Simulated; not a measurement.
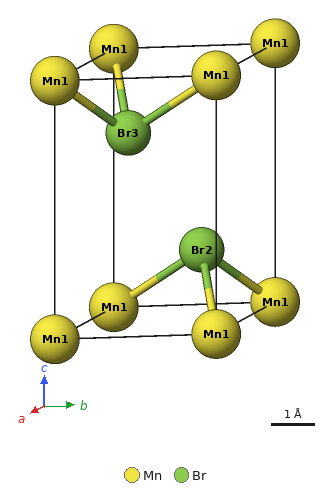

**Figure 1.** The structure (ball-and-stick view of the cell of the calculation, seen slightly off an axis; atoms are numbered from 1 in the order of the input).

Run report: MnBr2, single-point calculation

System: MnBr2 (P-3m1, 3 atoms in the cell).
Method: DFT r2SCAN, scalar-relativistic, plane waves, PAW; levels and slopes on a dense k mesh at the converged density, spin-polarised.

The structure derives from an entry of the Crystallography Open Database. Figures and captions count atoms from 1; the log counts them from 0 in places.

## The input
```yaml
crystal:
  lattice:
    - [3.82, 0.0, 0.0]
    - [-1.91, 3.30821704, 0.0]
    - [0.0, 0.0, 6.19]
  atoms:
    - { symbol: Mn, position: [0.0, 0.0, 0.0], spin: 4.0 }
    - { symbol: Br, position: [0.33333333, 0.66666667, 0.25] }
    - { symbol: Br, position: [0.66666667, 0.33333333, 0.75] }
basis:
  ecutwfc: 500
kpoints:
  mp_grid: { grid: [12, 12, 6] }
hamiltonian:
  xc: r2scan
  pseudopotentials: { kind: paw }
scf:
  occupations: { method: gaussian, width: 0.05 }
output:
  forces: true
  eigenvalues: true
  eigenstates:
    nscf_kmesh: { grid: [24, 24, 14] }
    top_band: c6
    de_dk: true
    localisation: true
  stress: true
  populations: true
checkpoint:
  write: ck
  compress: false
  write_wavefunctions: false
  write_every: 100000
magnetization:
  spin_polarized: true
```

Machine: 1 thread of Arm Neoverse V2, 112 GiB of memory available, shared host.

Launch command:
```bash
dft run input.yaml --threads 1 --pin off --max-ram 3072MiB --backend cpu --events-out ev --progress --plain --runs-dir out
```

## Output
```
Engine: dft, aarch64-unknown-linux-gnu
Pseudopotentials: kind: paw
Pseudopotential: Mn, paw, valence charge 15, recommended cutoff 500 eV (meta_gga), Mn.paw
Pseudopotential: Br, paw, valence charge 7, recommended cutoff 500 eV (meta_gga), Br.paw
Functional definition: r2SCAN
  parameter k0 = 0.174
  parameter k1 = 0.065
  parameter a1 = 4.9479
  exchange = r2scan_x(k0 = k0, k1 = k1, a1 = a1)
  correlation = r2scan_c
Crystal: 3 atoms, lattice volume = 78.225 Å³
Basis set: ecut = 500 eV, 1985 PW (Γ), exchange–correlation on 120×120×192 points (64 copies of the dense FFT grid, shifted against one another)
Bands: 21, of which v1, the nominal top of the filled ones, is band 15 counted from 1 (14 counted from 0)
Symmetry: 12 space group operations
Space group: P-3m1 (ITA 164), of the structure as read, at distance tolerance 4.3e-5 Å
Magnetic group: BNS 164.85 (UNI 1315), of the structure as read, at distance tolerance 4.3e-5 Å
k-points: 100 of 864
Non-local potential: Mn, projectors of the file, l = 0: 3, l = 1: 2, l = 2: 3, l = 3: 1
Non-local potential: Br, projectors of the file, l = 0: 2, l = 1: 2, l = 2: 2
PAW form: soft (Blöchl's): semilocal exchange-correlation on the pseudo side does not see the compensation charge
PAW frozen core: Mn, regenerated for the run's functional (the file was generated under x = pbe(κ = 0.804, μ = 0.2195149727645171), c = pbe(β = 0.06672455060314922))
PAW frozen core: Br, regenerated for the run's functional (the file was generated under x = pbe(κ = 0.804, μ = 0.2195149727645171), c = pbe(β = 0.06672455060314922))
PAW one-centre angular grid: Mn, 590 points (default); XC on 160 Gauss nodes
PAW one-centre angular grid: Br, 302 points (default); XC on 160 Gauss nodes
Initial density: superposition of atomic densities (chi_scale 0.1, normalization cell, long waves kept (reshape's long-wave potential 0.18 eV rms))
Starting moments: Σ|m| = 4 μB on 1 of 3 sites
Initial wavefunctions: pseudopotential atomic-orbital guess
Functional: x = r2scan, c = r2scan; τ floored in thin density (d = 2e-4 eV/Å³)
SCF iter   1: F=—  HF=-9495.440314 eV  |F-HF|=—  |Δ(HF+E_count)|=         —  Δρ=9.68e-2 (↑9.68e-2 ↓4.32e-2)  dr2=1.99e1  dr2_τ=3.77e-2  dr2_m=7.58e-1  M=4.875 μB ∫|m|=4.877 μB  β_m=1.00  ethr=3.10e-3  ⟨swp⟩=6.1  Hψ=20964  notcnv=0
Mixer restart at iter 1: flushing history
preconditioner: auto → Kerker (q_TF=auto, 2.312 Å⁻¹)  [metal: Δε(μ)=0.002 eV  Ē_g=9.827 eV  σ=0.050 eV  W_gap=0.02  n_scr=22 (ndim 8)  ℏωp=19.2 eV  f_vac=0.022  D(μ)=2.59/eV (n_scr^D=22)]
spin=Collinear: Kerker preconditioning applied to the charge; magnetization (m = ρ↑ − ρ↓) channel mixes plain (no charge-response kernel on spin).
SCF iter   2: F=—  HF=-9493.787998 eV  |F-HF|=—  |Δ(HF+E_count)|=    1.65e0  Δρ=3.29e-2 (↑3.29e-2 ↓2.42e-2)  dr2=5.59e0  dr2_τ=3.01e-2  dr2_m=2.23e-2  M=5.000 μB ∫|m|=5.005 μB  β_m=1.00  ethr=3.10e-3  ⟨swp⟩=3.0  Hψ=10437  notcnv=0  defer=375  κ⁻¹=1.0e0(r=1)
preconditioner: auto → Resta (q_TF=auto, 2.312 Å⁻¹)  ε∞=4.6  [insulator: Δε(μ)=0.877 eV  Ē_g=10.164 eV  σ=0.050 eV  W_gap=1.00  n_scr=22 (ndim 8)  ℏωp=19.2 eV  f_vac=0.016  D(μ)=0.00/eV (n_scr^D=0)  ε∞_Penn≈4.6]
spin=Collinear: Resta preconditioning applied to the charge; magnetization (m = ρ↑ − ρ↓) channel mixes plain (no charge-response kernel on spin).
SCF iter   3: F=—  HF=-9493.232318 eV  |F-HF|=—  |Δ(HF+E_count)|=   5.56e-1  Δρ=1.18e-2 (↑1.18e-2 ↓9.47e-3)  dr2=7.33e-1  dr2_τ=3.50e-3  dr2_m=1.75e-2  M=5.000 μB ∫|m|=5.012 μB  β_m=1.00  ethr=3.10e-3  ⟨swp⟩=3.2  Hψ=9523  notcnv=0  defer=384  κ⁻¹=2.5e-2(r=2)
SCF iter   4: F=—  HF=-9493.275298 eV  |F-HF|=—  |Δ(HF+E_count)|=   4.30e-2  Δρ=1.11e-2 (↑4.40e-3 ↓1.11e-2)  dr2=1.17e-1  dr2_τ=2.70e-3  dr2_m=2.01e-2  M=5.000 μB ∫|m|=5.004 μB  β_m=1.00  ethr=2.53e-3  ⟨swp⟩=2.2  Hψ=8088  notcnv=0  defer=384  κ⁻¹=5.6e-3(r=3)
SCF iter   5: F=—  HF=-9493.318281 eV  |F-HF|=—  |Δ(HF+E_count)|=         —  Δρ=3.32e-3 (↑2.69e-3 ↓3.32e-3)  dr2=4.56e-2  dr2_τ=3.87e-4  dr2_m=1.37e-4  M=5.000 μB ∫|m|=5.002 μB  β_m=1.00  ethr=4.02e-4  ⟨swp⟩=2.2  Hψ=6236  notcnv=0  defer=384
Mixer restart at iter 5: flushing history
SCF iter   6: F=—  HF=-9493.348897 eV  |F-HF|=—  |Δ(HF+E_count)|=   3.06e-2  Δρ=2.77e-3 (↑2.18e-3 ↓2.77e-3)  dr2=2.66e-2  dr2_τ=1.99e-4  dr2_m=1.35e-4  M=5.000 μB ∫|m|=5.002 μB  β_m=1.00  ethr=1.57e-4  ⟨swp⟩=1.8  Hψ=4757  notcnv=0  defer=384  κ⁻¹=1.0e0(r=1)
SCF iter   7: F=—  HF=-9493.393837 eV  |F-HF|=—  |Δ(HF+E_count)|=   4.49e-2  Δρ=1.27e-3 (↑1.05e-3 ↓1.27e-3)  dr2=6.03e-3  dr2_τ=2.75e-5  dr2_m=1.86e-5  M=5.000 μB ∫|m|=5.002 μB  β_m=1.00  ethr=9.18e-5  ⟨swp⟩=2.1  Hψ=7353  notcnv=0  defer=384  κ⁻¹=1.4e-2(r=2)
SCF iter   8: F=—  HF=-9493.398105 eV  |F-HF|=—  |Δ(HF+E_count)|=   4.27e-3  Δρ=4.98e-4 (↑4.98e-4 ↓4.18e-4)  dr2=8.29e-4  dr2_τ=6.93e-6  dr2_m=1.79e-5  M=5.000 μB ∫|m|=5.002 μB  β_m=1.00  ethr=2.08e-5  ⟨swp⟩=2.5  Hψ=7301  notcnv=0  defer=384  κ⁻¹=4.0e-3(r=3)
SCF iter   9: F=—  HF=-9493.398002 eV  |F-HF|=—  |Δ(HF+E_count)|=   1.04e-4  Δρ=3.28e-4 (↑2.83e-4 ↓3.28e-4)  dr2=1.77e-4  dr2_τ=5.98e-6  dr2_m=2.08e-6  M=5.000 μB ∫|m|=5.002 μB  β_m=1.00  ethr=2.86e-6  ⟨swp⟩=2.3  Hψ=6001  notcnv=0  defer=384  κ⁻¹=3.2e-3(r=4)
SCF iter  10: F=—  HF=-9493.398168 eV  |F-HF|=—  |Δ(HF+E_count)|=   1.66e-4  Δρ=1.71e-4 (↑1.27e-4 ↓1.71e-4)  dr2=4.48e-5  dr2_τ=1.18e-6  dr2_m=1.62e-6  M=5.000 μB ∫|m|=5.002 μB  β_m=1.00  ethr=6.10e-7  ⟨swp⟩=2.3  Hψ=6888  notcnv=0  defer=384  κ⁻¹=6.6e-4(r=5)
SCF iter  11: F=—  HF=-9493.398293 eV  |F-HF|=—  |Δ(HF+E_count)|=   1.25e-4  Δρ=5.03e-5 (↑5.03e-5 ↓4.08e-5)  dr2=6.94e-6  dr2_τ=6.19e-8  dr2_m=1.44e-7  M=5.000 μB ∫|m|=5.002 μB  β_m=1.00  ethr=1.54e-7  ⟨swp⟩=2.1  Hψ=6564  notcnv=0  defer=384  κ⁻¹=4.7e-5(r=6)
SCF iter  12: F=—  HF=-9493.398318 eV  |F-HF|=—  |Δ(HF+E_count)|=   2.52e-5  Δρ=2.38e-5 (↑1.80e-5 ↓2.38e-5)  dr2=1.64e-6  dr2_τ=1.52e-8  dr2_m=3.39e-8  M=5.000 μB ∫|m|=5.002 μB  β_m=1.00  ethr=2.39e-8  ⟨swp⟩=2.0  Hψ=7099  notcnv=0  defer=384  κ⁻¹=8.2e-6(r=7)
SCF iter  13: F=—  HF=-9493.398319 eV  |F-HF|=—  |Δ(HF+E_count)|=   1.17e-6  Δρ=1.41e-5 (↑1.41e-5 ↓1.31e-5)  dr2=6.27e-7  dr2_τ=8.69e-9  dr2_m=2.05e-9  M=5.000 μB ∫|m|=5.002 μB  β_m=1.00  ethr=5.66e-9  ⟨swp⟩=2.1  Hψ=6528  notcnv=0  defer=384  κ⁻¹=6.4e-6(r=8)
SCF iter  14: F=—  HF=-9493.398320 eV  |F-HF|=—  |Δ(HF+E_count)|=   5.53e-7  Δρ=5.12e-6 (↑5.12e-6 ↓5.07e-6)  dr2=6.34e-8  dr2_τ=8.53e-10  dr2_m=1.76e-9  M=5.000 μB ∫|m|=5.002 μB  β_m=1.00  ethr=2.16e-9  ⟨swp⟩=2.0  Hψ=7100  notcnv=0  defer=384  κ⁻¹=8.9e-7(r=8)
SCF iter  15: F=—  HF=-9493.398320 eV  |F-HF|=—  |Δ(HF+E_count)|=   5.79e-8  Δρ=3.18e-6 (↑3.18e-6 ↓2.90e-6)  dr2=2.64e-8  dr2_τ=2.97e-10  dr2_m=9.26e-11  M=5.000 μB ∫|m|=5.002 μB  β_m=1.00  ethr=2.19e-10  ⟨swp⟩=1.8  Hψ=5178  notcnv=0  defer=384  κ⁻¹=9.7e-7(r=8)
SCF iter  16: F=—  HF=-9493.398320 eV  |F-HF|=—  |Δ(HF+E_count)|=   1.85e-8  Δρ=1.05e-6 (↑1.05e-6 ↓1.01e-6)  dr2=2.28e-9  dr2_τ=5.14e-11  dr2_m=3.36e-10  M=5.000 μB ∫|m|=5.002 μB  β_m=1.00  ethr=9.09e-11  ⟨swp⟩=2.4  Hψ=6595  notcnv=0  defer=384  κ⁻¹=1.7e-6(r=8)
SCF iter  17: F=—  HF=-9493.398320 eV  |F-HF|=—  |Δ(HF+E_count)|=   3.02e-9  Δρ=4.02e-7 (↑4.02e-7 ↓3.94e-7)  dr2=3.17e-10  dr2_τ=6.61e-12  dr2_m=5.52e-12  M=5.000 μB ∫|m|=5.002 μB  β_m=1.00  ethr=7.84e-12  ⟨swp⟩=2.0  Hψ=6529  notcnv=0  defer=384  κ⁻¹=9.5e-7(r=8)
SCF iter  18: F=—  HF=-9493.398320 eV  |F-HF|=—  |Δ(HF+E_count)|=   1.27e-9  Δρ=3.01e-7 (↑3.01e-7 ↓2.35e-7)  dr2=1.38e-10  dr2_τ=2.72e-12  dr2_m=4.97e-12  M=5.000 μB ∫|m|=5.002 μB  β_m=1.00  ethr=1.09e-12  ⟨swp⟩=2.0  Hψ=7099  notcnv=0  defer=384  κ⁻¹=1.2e-6(r=8)
SCF iter  19: F=—  HF=-9493.398320 eV  |F-HF|=—  |Δ(HF+E_count)|=  1.93e-10  Δρ=8.01e-8 (↑8.01e-8 ↓7.32e-8)  dr2=1.64e-11  dr2_τ=3.12e-13  dr2_m=7.59e-13  M=5.000 μB ∫|m|=5.002 μB  β_m=1.00  ethr=1.00e-12  ⟨swp⟩=2.0  Hψ=6797  notcnv=0  defer=384  κ⁻¹=1.4e-6(r=8)
SCF iter  20: F=—  HF=-9493.398320 eV  |F-HF|=—  |Δ(HF+E_count)|=  1.46e-11  Δρ=4.17e-8 (↑4.17e-8 ↓3.59e-8)  dr2=2.67e-12  dr2_τ=1.01e-13  dr2_m=2.57e-13  M=5.000 μB ∫|m|=5.002 μB  β_m=1.00  ethr=1.00e-12  ⟨swp⟩=1.0  Hψ=4200  notcnv=0  defer=384  κ⁻¹=2.0e-6(r=8)
SCF iter  21: F=-9493.398320 eV  HF=-9493.398320 eV  |F-HF|=1.27e-11  |Δ(HF+E_count)|=  7.28e-12  Δρ=2.42e-8 (↑2.34e-8 ↓2.42e-8)  dr2=9.22e-13  dr2_τ=3.34e-14  dr2_m=5.55e-14  M=5.000 μB ∫|m|=5.002 μB  ethr=1.00e-12  ⟨swp⟩=7.6  Hψ=22789  notcnv=0
SCF 1 converged in 21 iterations: F = -9493.398320 eV  dr2 = 9.22e-13
  greatest PAW one-centre occupation: 1.006 electrons in one spin orbital (limit 2), on the Mn atom at site 0 (counted from 0), in its partial waves of l = 1
```

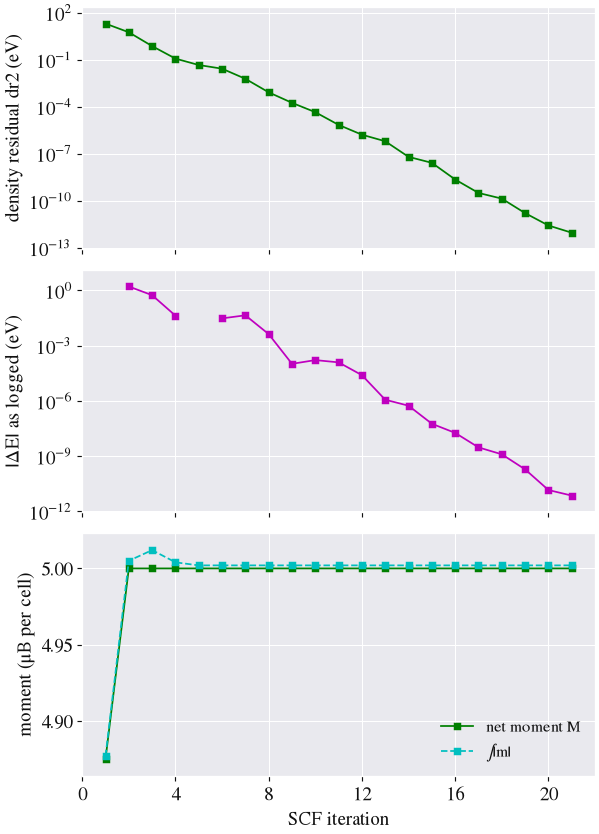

**Figure 2.** Convergence of the self-consistent field: density residual dr2, size of the energy change and magnetic moment against the SCF iteration. The residual falls at every step. The net moment goes from 4.9 to 5.0 μB per cell.

```
this state was not tested for a lower state beside it, because the mixer in use, unlike msr1, does not test its closes by its own steps (another_mixer; see scf.mixing.algorithm and scf.lower_state_search)
NSCF: frozen V_eff on 776 k-points
SCF converged after 21 iterations
Magnetization: 5.0000 μB (17.0000 up, 12.0000 down)
Absolute magnetization: 5.0013 μB (∫|ρ↑−ρ↓|, with the PAW one-centre terms)
Spin contamination: 0.0087 ħ² per cell (⟨S²⟩ above its minimum at these occupations)
Per-site moments (μB) at R_I (Å): [(4.519121369498634, 1.111370968691135), (0.0916809377457367, 1.111370968691135), (0.09168093774573655, 1.111370968691135)]
Free energy (F): -9493.398320 eV
Harris-Foulkes:  -9493.398320 eV  (|F-HF|=1.27e-11)
Internal energy: -9493.398320 eV  (E = F + TS)
E sigma→0 (E₀):  -9493.398320 eV
Fermi energy:    5.993896 eV
--- Per-component energies (eV) ---
  E_band       = -422.685878
  E_kinetic    = 566.208138
  E_local      = -3577.704855  (includes V_loc(G=0)·N_el)
  E_nonlocal   = 397.313902
  E_hartree    = 1452.845909
  E_xc         = -607.867863
  E_vxc        = -385.001796  (∫ρ·V_xc dr)
  E_paw        = -5860.585657  (= ΣΔE_a)
  E_vpaw       = -351.178312  (= ΣTr[D̂ρ^β])
  E_aug_tail   = -0.000005  (compensation charges beyond the density's cutoff)
  E_vtau       = 21.985235  (kinetic-family band-sum trace: ∫τ·v_τ [+ j·A + Jᵃ·Aᵃ] dr)
  E_ewald      = -1863.008460
  E_core_change = -0.599431  (= ΣΔE_core)
  E_smearing   = -0.000000  (= −TS)
  E_closure    = -0.000000  (closes the sum)
  Σ components = -9493.398320   (vs F -9493.398320, Δ=0.00e0)
--- Forces (eV/Å), atoms counted from 1 ---
  atom   1  Mn     0.00000000    -0.00000000     0.00000000
  atom   2  Br     0.00000000     0.00000000    -0.23581036
  atom   3  Br     0.00000000    -0.00000000     0.23581036
  max |Σ_I F_I| component: 2.78e-17 eV/Å
--- Stress (GPa, compression-positive) ---
        0.795428       0.000000       0.000000
        0.000000       0.795428       0.000000
        0.000000       0.000000       0.170497
  P = ⅓ Tr σ = 0.5871 GPa (5.871 kbar)
--- Band table (eV; the first three rows and the last of 200) ---
  k-point 0 ↑: bands = ["-79.8051", "-47.2967", "-47.2967", "-47.2930", "-10.8138", "-10.0968", "-0.3427", "0.9919", "0.9919", "2.1667", "2.1667", "2.4928", "3.4409", "3.4409", "3.5802", "4.6058", "4.6058", "8.3280", "10.1772", "13.3407", "13.3407"]
  k-point 1 ↑: bands = ["-79.8051", "-47.2967", "-47.2967", "-47.2930", "-10.7781", "-10.1431", "-0.1981", "0.9978", "0.9978", "2.1663", "2.1663", "2.4694", "3.2899", "3.4060", "3.4060", "4.6422", "4.6422", "8.6603", "10.2130", "13.2847", "13.2847"]
  k-point 2 ↑: bands = ["-79.8051", "-47.2967", "-47.2967", "-47.2930", "-10.6855", "-10.2566", "0.1647", "1.0097", "1.0097", "2.1654", "2.1654", "2.3024", "2.8109", "3.3409", "3.3409", "4.7102", "4.7102", "9.3397", "10.2590", "13.1813", "13.1813"]
  k-point 99 ↓: bands = ["-73.4300", "-40.9522", "-40.9522", "-40.9367", "-9.8566", "-9.8566", "0.8959", "0.8959", "0.9523", "1.5817", "2.7560", "2.7560", "8.0346", "8.1078", "8.1078", "8.8475", "8.8475", "12.2064", "12.3663", "12.3663", "13.7018"]
--- Löwdin populations: 3 sites ---
  site symbol       q [e]    m [muB]
     0     Mn     13.8699     4.7082
     1     Br      7.4888     0.1359
     2     Br      7.4888     0.1359
  spilling = 0.005260 (of n_electrons = 29.000000)
--- Fermi surface from the table of eigenstates not read: on its mesh, or on one of the eight of every second point, the electrons fill whole bands (an insulator's do; a metal wants a denser output.eigenstates.nscf_kmesh) ---
```

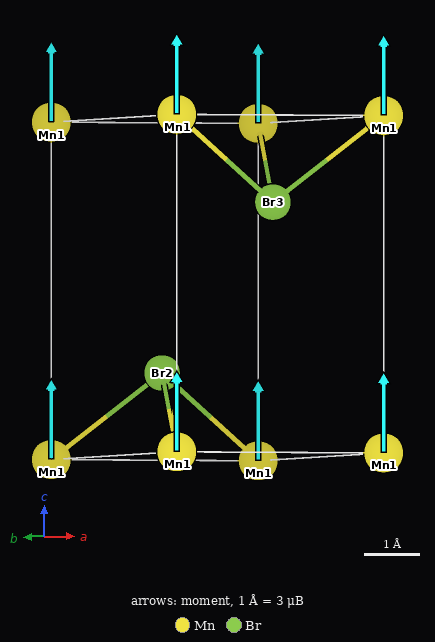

**Figure 3.** Magnetic moments of the sites as teal arrows (ball-and-stick view of the cell of the calculation, seen at an oblique angle; atoms are numbered from 1 in the order of the input); small moments hardly show. The run is collinear, so the axis drawn is arbitrary. Site moments: Mn1 (4.52 μB); Br2, Br3 (0.09 μB). They are counted near the atoms and needn't add up to the moment of the cell.

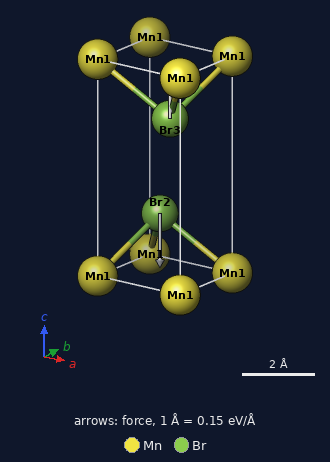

**Figure 4.** Forces on the atoms as white arrows (ball-and-stick view of the cell of the calculation, seen slightly off an axis; atoms are numbered from 1 in the order of the input). The largest act on Br2, Br3 (0.24 eV/Å). The geometry is not a stationary point of this energy.

## Key numbers

```tsv
quantity	value
outcome	converged
space group (tolerance 0.01 Å)	P-3m1 (164)
electrons treated	29
free energy	−9493.3983 eV
Fermi energy	5.994 eV
gap on the k-point mesh	2.50 eV
net moment of the cell	5.00 μB
integrated absolute moment	5.00 μB
pressure	0.59 GPa
largest force (length of the vector)	0.236 eV/Å
wall time	4.2 min
peak memory	1.7 GiB
```

## Remarks

The electronic state found may not be the lowest one. Notes on the run: the state was not tested for a lower one.
